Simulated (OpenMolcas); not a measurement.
## Run report: V³⁺, multiconfigurational calculation

System: V³⁺, among 5 point charges of −2.6 e at 2.09 Å, square pyramid (C4v), axial distortion 0.9, whose field is part of the energies.
Method: state-averaged CASSCF, active space 2 electrons in the shell 3d, basis ANO-RCC-VDZP, DKH2 scalar Hamiltonian, spin-orbit coupling by RASSI with atomic mean-field integrals (OpenMolcas).

Output (extracts):
```
--- SEWARD ---
Basis set label: V.ANO-RCC...5S4P2D1F.

      Electronic valence basis set:
      ------------------
      Associated Effective Charge  23.000000 au
      Associated Actual Charge     23.000000 au
      Nuclear Model: Point charge

      Shell  nPrim  nBasis  Cartesian Spherical Contaminant
         s      21       5        X
         p      15       4        X
         d      10       2                 X
         f       6       1                 X
                  Relativistic Douglas-Kroll-Hess integrals:
                    - DKH order of Hamiltonian: 2
                    - DKH order of Properties : 0
                  Atomic mean-field integrals
--- RASSCF ---
Wave function specifications:
      -----------------------------

      Number of closed shell electrons          18
      Number of electrons in active shells       2
      Max number of holes in RAS1 space          0
      Max nr of electrons in RAS3 space          0
      Number of inactive orbitals                9
      Number of active orbitals                  5
      Number of secondary orbitals              20
      Spin quantum number                      1.0
      State symmetry                             1
Orbital specifications:
      -----------------------

      Symmetry species                           1
                                                 a
      Frozen orbitals                            0
      Inactive orbitals                          9
      Active orbitals                            5
      RAS1 orbitals                              0
      RAS2 orbitals                              5
      RAS3 orbitals                              0
      Secondary orbitals                        20
      Deleted orbitals                           0
      Number of basis functions                 34
      Number of CSFs                            10
      Number of root(s) required                10
      Iter CI   SX   CI       RASSCF       Energy    max ROT     max BLB   max BLB  Level Ln srch  Step   QN
          iter iter root      energy       change     param      element    value   shift minimum  type update
 Nr of preliminary CI iterations:   1
        1   1    8    0  -956.29483744    0.00E+00   2.97E-01*   7  20 1 -3.34E-01*  0.00   0.00    SX    NO
        2   1    8    0  -956.44380831   -1.49E-01* -1.07E-01*   9  22 1  1.46E-01*  0.08   0.00    SX    NO
        3   1    7    0  -956.45299784   -9.19E-03*  8.11E-02    7  20 1 -4.51E-02*  0.00   0.00    SX    NO
        4   1    7    0  -956.45525568   -2.26E-03* -5.22E-02    9  22 1  3.14E-02*  0.04   0.00    SX    NO
        5   1    7    0  -956.45607000   -8.14E-04* -2.00E-02    8  21 1 -1.92E-02*  0.00   0.60    QN   YES
        6   1    6    0  -956.45669372   -6.24E-04* -1.38E-03    8  21 1 -1.11E-03*  0.01   1.07    QN   YES
        7   1    4    0  -956.45669623   -2.51E-06* -6.88E-06    9  19 1 -1.50E-05   0.01   1.00    QN   YES
        8   1    3    0  -956.45669623   -2.61E-10  -1.01E-06    9  15 1  2.65E-06   0.01   1.15    QN   YES
      Convergence after  8 iterations
        9   1    3    0  -956.45669623   -7.05E-12  -1.01E-06    5  22 1 -1.62E-07   0.01   1.15    QN   YES
      Natural orbitals and occupation numbers for root  1
      sym 1:   0.937536   0.937536  -0.000000   0.062464   0.062464
      Natural orbitals and occupation numbers for root  2
      sym 1:   0.907826   0.092174   0.092174   0.907826   0.000000
      Natural orbitals and occupation numbers for root  3
      sym 1:   0.092174   0.907826   0.907826   0.092174  -0.000000
::    RASSCF root number  1 Total energy:   -956.50385947
::    RASSCF root number  2 Total energy:   -956.49281398
::    RASSCF root number  3 Total energy:   -956.49281398
::    RASSCF root number  4 Total energy:   -956.47447336
::    RASSCF root number  5 Total energy:   -956.47447336
::    RASSCF root number  6 Total energy:   -956.47412208
::    RASSCF root number  7 Total energy:   -956.44845966
::    RASSCF root number  8 Total energy:   -956.41193429
::    RASSCF root number  9 Total energy:   -956.41193429
::    RASSCF root number 10 Total energy:   -956.38207782
--- RASSCF ---
Wave function specifications:
      -----------------------------

      Number of closed shell electrons          18
      Number of electrons in active shells       2
      Max number of holes in RAS1 space          0
      Max nr of electrons in RAS3 space          0
      Number of inactive orbitals                9
      Number of active orbitals                  5
      Number of secondary orbitals              20
      Spin quantum number                      0.0
      State symmetry                             1
Orbital specifications:
      -----------------------

      Symmetry species                           1
                                                 a
      Frozen orbitals                            0
      Inactive orbitals                          9
      Active orbitals                            5
      RAS1 orbitals                              0
      RAS2 orbitals                              5
      RAS3 orbitals                              0
      Secondary orbitals                        20
      Deleted orbitals                           0
      Number of basis functions                 34
      Number of CSFs                            15
      Number of root(s) required                15
      Iter CI   SX   CI       RASSCF       Energy    max ROT     max BLB   max BLB  Level Ln srch  Step   QN
          iter iter root      energy       change     param      element    value   shift minimum  type update
 Nr of preliminary CI iterations:   1
        1   1    4    0  -956.38451461    0.00E+00   2.67E-02   14  27 1 -6.06E-03*  0.00   0.00    SX    NO
        2   1    7    0  -956.38499200   -4.77E-04* -1.64E-02    8  20 1 -1.32E-02*  0.00   0.00    SX    NO
        3   1    7    0  -956.38512773   -1.36E-04*  1.18E-02    8  20 1  8.32E-03*  0.00   0.00    SX    NO
        4   1    7    0  -956.38518383   -5.61E-05* -8.31E-03    8  20 1 -5.69E-03*  0.00   0.00    SX    NO
        5   1    6    0  -956.38521319   -2.94E-05* -3.33E-03    8  20 1  3.95E-03*  0.00   0.59    LS   YES
        6   1    5    0  -956.38523882   -2.56E-05*  5.23E-05    8  20 1  1.01E-04*  0.00   1.02    QN   YES
        7   1    3    0  -956.38523882   -7.36E-09  -7.75E-06    8  20 1  3.78E-06   0.00   0.99    QN   YES
      Convergence after  7 iterations
        8   1    3    0  -956.38523882   -4.29E-11  -7.75E-06    7  22 1 -9.27E-07   0.00   0.99    QN   YES
      Natural orbitals and occupation numbers for root  1
      sym 1:   0.138697   0.138697   0.861303   0.861303  -0.000000
      Natural orbitals and occupation numbers for root  2
      sym 1:  -0.000000   0.059550   0.940450   0.940450   0.059550
      Natural orbitals and occupation numbers for root  3
      sym 1:  -0.000000   0.710134   0.710134   0.289866   0.289866
::    RASSCF root number  1 Total energy:   -956.43860799
::    RASSCF root number  2 Total energy:   -956.43618731
::    RASSCF root number  3 Total energy:   -956.42505531
::    RASSCF root number  4 Total energy:   -956.42505531
::    RASSCF root number  5 Total energy:   -956.41711030
::    RASSCF root number  6 Total energy:   -956.39736185
::    RASSCF root number  7 Total energy:   -956.39736185
::    RASSCF root number  8 Total energy:   -956.39094278
::    RASSCF root number  9 Total energy:   -956.39064617
::    RASSCF root number 10 Total energy:   -956.37933079
::    RASSCF root number 11 Total energy:   -956.37933079
::    RASSCF root number 12 Total energy:   -956.36512994
::    RASSCF root number 13 Total energy:   -956.35271847
::    RASSCF root number 14 Total energy:   -956.35022187
::    RASSCF root number 15 Total energy:   -956.23352162
--- RASSI ---
SPIN-FREE ENERGIES:
  (Shifted by EMIN (a.u.) =       -956.5038594669)

 SF State       Relative EMIN(au)   Rel lowest level(eV)    D:o, cm**(-1)      L_eff

     1             0.0000000000        0.0000000000              0.0000         2.9
     2             0.0110454876        0.3005630280           2424.2043         3.0
     3             0.0110454876        0.3005630280           2424.2043         3.0
     4             0.0293861096        0.7996367781           6449.5056         3.0
     5             0.0293861096        0.7996367781           6449.5056         3.0
     6             0.0297373825        0.8091954022           6526.6011         3.0
     7             0.0553998086        1.5075055911          12158.8526         3.0
    11             0.0652514735        1.7755830485          14321.0431         2.5
    12             0.0676721536        1.8414531088          14852.3210         2.8
    13             0.0788041591        2.1443704124          17295.5138         2.2
    14             0.0788041591        2.1443704124          17295.5138         2.2
    15             0.0867491631        2.3605649845          19039.2406         2.7
     8             0.0919251745        2.5014114302          20175.2438         1.1
     9             0.0919251745        2.5014114302          20175.2438         1.1
    16             0.1064976128        2.8979476769          23373.5243         4.0
    17             0.1064976128        2.8979476769          23373.5243         4.0
    18             0.1129166883        3.0726196201          24782.3485         3.6
    19             0.1132132982        3.0806907867          24847.4469         3.7
    10             0.1217816428        3.3138473195          26727.9812         1.1
    20             0.1245286750        3.3885978752          27330.8850         3.8
    21             0.1245286750        3.3885978752          27330.8850         3.8
    22             0.1387295225        3.7750226193          30447.6108         3.4
    23             0.1511410004        4.1127561406          33171.6154         4.0
    24             0.1536375944        4.1806919227          33719.5544         3.7
    25             0.2703378439        7.3562674883          59332.2986         0.7
     Dipole printing threshold changed to   1.00000000E+00

++ Dipole transition strengths (spin-free states):
   -----------------------------------------------
     for osc. strength at least  1.00000000E+00

  ( Max oscillator strength is only    9.8986547971905962E-036 )
--
Eigenvalues of complex Hamiltonian:
   -----------------------------------
  (Shifted by EMIN (a.u.) =       -956.5038594669)

 SO State       Relative EMIN(au)   Rel lowest level(eV)    D:o, cm**(-1)     J-value

     1            -0.0001992931        0.0000000000              0.0000         3.0
     2            -0.0001033801        0.0026099267             21.0505         3.0
     3            -0.0001033801        0.0026099267             21.0505         3.0
     4             0.0106032125        0.2939511526           2370.8759         2.3
     5             0.0107205010        0.2971427361           2396.6178         2.4
     6             0.0110561238        0.3062754962           2470.2785         2.7
     7             0.0110561238        0.3062754962           2470.2785         2.7
     8             0.0112610981        0.3118531310           2515.2651         2.6
     9             0.0114028554        0.3157105454           2546.3773         2.8
    10             0.0286349996        0.7846210774           6328.3958         2.2
    11             0.0287537517        0.7878524844           6354.4588         2.3
    12             0.0293538691        0.8041825116           6486.1694         2.3
    13             0.0293538691        0.8041825116           6486.1694         2.3
    14             0.0297413779        0.8147271636           6571.2177         2.6
    15             0.0297413779        0.8147271636           6571.2177         2.6
    16             0.0298329990        0.8172203003           6591.3262         2.8
    17             0.0301003431        0.8244951041           6650.0015         2.1
    18             0.0301240594        0.8251404583           6655.2066         2.2
    19             0.0554449740        1.5141576460          12212.5050         2.8
    20             0.0554518909        1.5143458630          12214.0231         2.6
    21             0.0554518909        1.5143458630          12214.0231         2.6
    22             0.0652866856        1.7819642611          14372.5110         1.8
    23             0.0676404182        1.8460125868          14889.0956         2.1
    24             0.0787545365        2.1484431543          17328.3627         1.9
    25             0.0787545365        2.1484431543          17328.3627         1.9
    26             0.0865787563        2.3613510214          19045.5804         2.5
    27             0.0914584570        2.4941344419          20116.5509         1.0
    28             0.0915778586        2.4973835234          20142.7565         1.1
    29             0.0919925101        2.5086667656          20233.7620         1.3
    30             0.0919925101        2.5086667656          20233.7620         1.3
    31             0.0924129672        2.5201079871          20326.0417         1.0
    32             0.0924363007        2.5207429221          20331.1628         1.0
    33             0.1065096433        2.9036980856          23419.9045         3.8
    34             0.1065096433        2.9036980856          23419.9045         3.8
    35             0.1128909035        3.0773410196          24820.4292         3.6
    36             0.1132507103        3.0871318621          24899.3977         3.1
    37             0.1217750242        3.3190902598          26770.2683         1.5
    38             0.1217750242        3.3190902598          26770.2683         1.5
    39             0.1218534423        3.3212241267          26787.4791         1.7
    40             0.1245744569        3.3952667059          27384.6728         2.9
    41             0.1245744569        3.3952667059          27384.6728         2.9
Weights of the five most important spin-orbit-free states for each spin-orbit state.

 SO State  Total energy (au)           Spin-free states, spin, and weights
 -------------------------------------------------------------------------------------------------------
    1        -0.000199       1 1.0  0.9854    3 1.0  0.0065    2 1.0  0.0065    5 1.0  0.0007    4 1.0  0.0007
    2        -0.000103       1 1.0  0.9926    2 1.0  0.0064    5 1.0  0.0004    3 1.0  0.0002    4 1.0  0.0002
    3        -0.000103       1 1.0  0.9926    3 1.0  0.0064    4 1.0  0.0004    2 1.0  0.0002    5 1.0  0.0002
    4         0.010603       3 1.0  0.4958    2 1.0  0.4958    6 1.0  0.0051    4 1.0  0.0014    5 1.0  0.0014
    5         0.010721       2 1.0  0.4985    3 1.0  0.4985    4 1.0  0.0014    5 1.0  0.0014   11 0.0  0.0000
    6         0.011056       3 1.0  0.9905    1 1.0  0.0066    6 1.0  0.0027   13 0.0  0.0000    7 1.0  0.0000
    7         0.011056       2 1.0  0.9905    1 1.0  0.0066    6 1.0  0.0027   14 0.0  0.0000    7 1.0  0.0000
    8         0.011261       2 1.0  0.4987    3 1.0  0.4987    5 1.0  0.0013    4 1.0  0.0013   23 0.0  0.0000
    9         0.011403       2 1.0  0.4923    3 1.0  0.4923    1 1.0  0.0134    5 1.0  0.0010    4 1.0  0.0010
   10         0.028635       4 1.0  0.4965    5 1.0  0.4965    7 1.0  0.0026   11 0.0  0.0017    3 1.0  0.0014
   11         0.028754       4 1.0  0.4958    5 1.0  0.4958    6 1.0  0.0060    3 1.0  0.0011    2 1.0  0.0011
   12         0.029354       5 1.0  0.9750    6 1.0  0.0224    7 1.0  0.0017    1 1.0  0.0006   13 0.0  0.0001
```

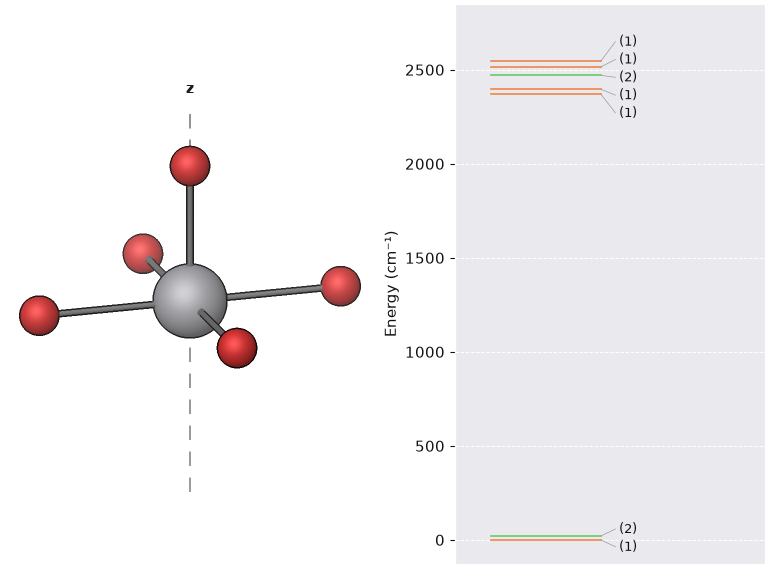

Fig. 1: V³⁺ (3d²) among 5 point charges of −2.6 e at 2.09 Å, arranged as: square pyramid (C4v), axial distortion 0.9, with its levels. Labels give the representation in O, Td, D4 or D3 as the site allows (double group for half-integer spin) where it could be assigned and, in brackets, the degeneracy; spin-free states, where drawn, share the zero of the spin-orbit levels. The ground level is non-degenerate, 100 % from states of spin multiplicity 3. The next level lies at 21 cm⁻¹.

The input:
```
&GATEWAY
Coord
1

V 0.0 0.0 0.0
Basis=ANO-RCC-VDZP
Group=NoSym
NoMove
AngMom=0.0 0.0 0.0
AMFI
XField
5 Angstrom 0
2.090000 0.000000 0.000000 -2.600000
0.000000 2.090000 0.000000 -2.600000
-2.090000 0.000000 0.000000 -2.600000
0.000000 -2.090000 0.000000 -2.600000
0.000000 0.000000 1.881000 -2.600000
&SEWARD
&RASSCF
FileOrb=start.orb
Symmetry=1
Spin=3
nActEl=2 0 0
Inactive=9
Ras2=5
CIRoot=10 10 1
SDav=10
CIMx=300
Iter=120 100
PrWF=0.3
OrbListing=Nothing
MaxOrb=0
SupSym
1
10 10 11 12 13 14 23 24 25 26 27
>>> COPY $Project.JobIph JOB001
&RASSCF
FileOrb=start.orb
Symmetry=1
Spin=1
nActEl=2 0 0
Inactive=9
Ras2=5
CIRoot=15 15 1
SDav=15
CIMx=300
Iter=120 100
PrWF=0.3
OrbListing=Nothing
MaxOrb=0
SupSym
1
10 10 11 12 13 14 23 24 25 26 27
>>> COPY $Project.JobIph JOB002
&RASSI
NrOfJobIphs=2 10 15
1 2 3 4 5 6 7 8 9 10
1 2 3 4 5 6 7 8 9 10 11 12 13 14 15
IphNames
JOB001
JOB002
EJob
SpinOrbit
DIPRint=1.0
SOCoupling=1000.0
Subsets=2
Property=9
'ANGMOM' 1 'ANGMOM' 2 'ANGMOM' 3 'MLTPL  1' 1 'MLTPL  1' 2 'MLTPL  1' 3
'AMFI' 1 'AMFI' 2 'AMFI' 3
SOProperty=3
'ANGMOM' 1 'ANGMOM' 2 'ANGMOM' 3
```

The file start.orb holds starting orbitals from an earlier step. A driver script formed the levels outside the program, from RASSI's spin-orbit matrix and the active-space energies, averaged over the components of each term or state.

Launched with:
```bash
OMP_NUM_THREADS=1 MOLCAS_MEM=1689 MOLCAS_PROJECT=a pymolcas a.inp > a.log  # once for each step of the input, in one work folder
```

Results in brief:

| quantity | value |
| --- | --- |
| outcome | converged |
| energy of the lowest spin-free term | −956.50386 hartree |
| energy of the lowest spin-orbit level | −956.50406 hartree |
| largest spread among components of a term | 0.0 cm⁻¹ |
| hardware | 1 thread of Arm Neoverse V1, 24 GiB of memory available, shared host |
| wall time | 5.2 s |

Remarks:

Without dynamic correlation the splittings between terms come out too large, often by 20 to 50 %. Caveats: point charges lack covalency, field too small at true ligand charges.
